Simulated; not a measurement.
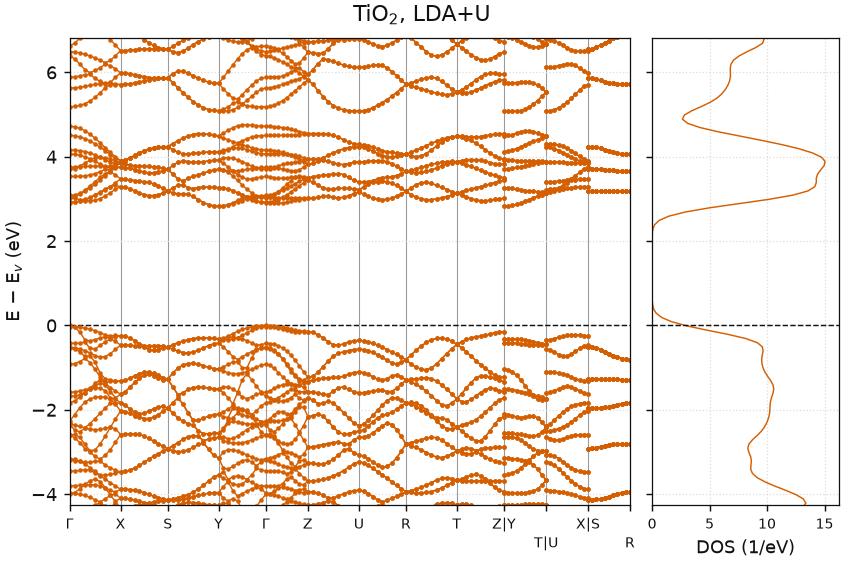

Band structure and density of states. Energies are counted from the top of the valence band. The DOS curve is built from the levels of the k mesh with Gaussians 0.55 eV wide, which also blur the band edges; ripples of that width can come from the mesh.

### What lattice type does the k path imply?

A primitive orthorhombic lattice: the path Γ–X–S–Y–Γ–Z–U–R–T–Z|Y–T|U–X|S–R runs through the special points of its Brillouin zone.

System: TiO₂, space group Pbcn (No. 60), 12 atoms in the cell; a = 4.55 Å, b = 5.52 Å, c = 4.91 Å, α = 90.00°, β = 90.00°, γ = 90.00°.

Computed with an electronic-structure code: LDA, Ti d U = 3 eV, built-in PAW, no spin polarisation, no spin-orbit coupling, 6×5×6 k mesh, 420 eV cutoff, Fermi-Dirac smearing of 0.05 eV.

### Metal, semiconductor or insulator, and what is the gap?

The material is gapped. The gap along this path is 2.83 eV and indirect, from the valence-band top at Γ to the conduction-band bottom at Y; the smallest direct gap is 2.91 eV, between Γ and Z. At Γ the lowest conduction band lies only 0.09 eV higher.

### How much do the top valence band and the lowest conduction band disperse along the path?

The top valence band spans 0.8 eV and the lowest conduction band 0.5 eV.

The PAW data sets were made with another functional. The cell is at −7 GPa in this functional. The usual form of TiO2 is rutile or anatase. In reduced coordinates of the cell that was run, X is (−0.5, 0, 0), S is (−0.5, 0, −0.5), Y is (0, 0, −0.5), Z is (0, −0.5, 0), U is (−0.5, −0.5, 0), R is (−0.5, −0.5, −0.5) and T is (0, −0.5, −0.5).

Time and hardware: the LDA+U band structure behind this (12 atoms in its input) took 24 s on 4 threads of Arm Neoverse V2, with a peak memory of 1.3 GiB. Command: `dft run input.yaml --threads 4 --pin off --max-ram 11264MiB --backend cpu --events-out ev --progress --plain --runs-dir out`. The host was shared, and the program was a development build.
